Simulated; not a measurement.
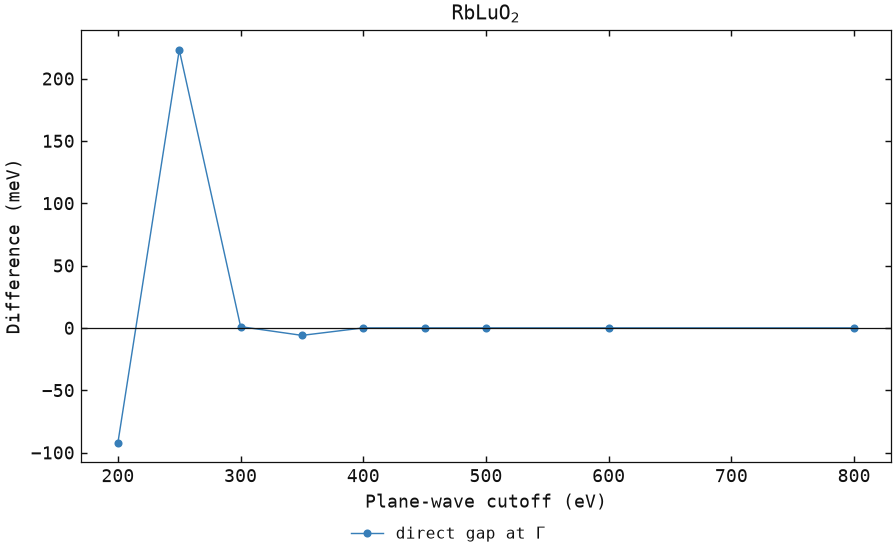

Gaps of RbLuO2, space group P1, 4 atoms in the cell, atoms moved at random, drawn with an rms of 0.05 Å (a = 6.68 Å, b = 6.68 Å, c = 6.68 Å, α = 29.49°, β = 29.49°, γ = 29.49°) as the plane-wave cutoff is raised, all else fixed but the density cutoff, which follows it. The plot shows differences from the last run. Method: LDA, built-in PAW, no spin polarisation, no spin-orbit coupling, 7×7×7 k mesh, Methfessel-Paxton smearing of 0.1 eV.

Question: Which plane-wave cutoff is enough for 10 meV?

Answer: The direct gap at Γ starts −92 meV from the last run and stays within 10 meV of it from 300 eV on. The approach isn't monotonic for the direct gap at Γ.

| plane-wave cutoff | direct gap at Γ (eV) |
| --- | --- |
| 200 eV | 3.014 |
| 250 eV | 3.329 |
| 300 eV | 3.107 |
| 350 eV | 3.100 |
| 400 eV | 3.106 |
| 450 eV | 3.106 |
| 500 eV | 3.106 |
| 600 eV | 3.106 |
| 800 eV | 3.106 |

Spin-orbit coupling is left out, which matters for Lu. The PAW data sets were made with another functional. LDA, GGA and most meta-GGA functionals understate gaps. Semilocal functionals put the filled 4f levels of Lu too high.

Time and hardware: 9 timed runs behind this took 11 to 55 s of wall time each (median 28 s), on 2 threads of Arm Neoverse N1. Launch command: `dft run input.yaml --threads 2 --pin off --max-ram 5632MiB --backend cpu --events-out ev --progress --plain --runs-dir out`. The hosts were shared, so the times are rough. The program was a development build.
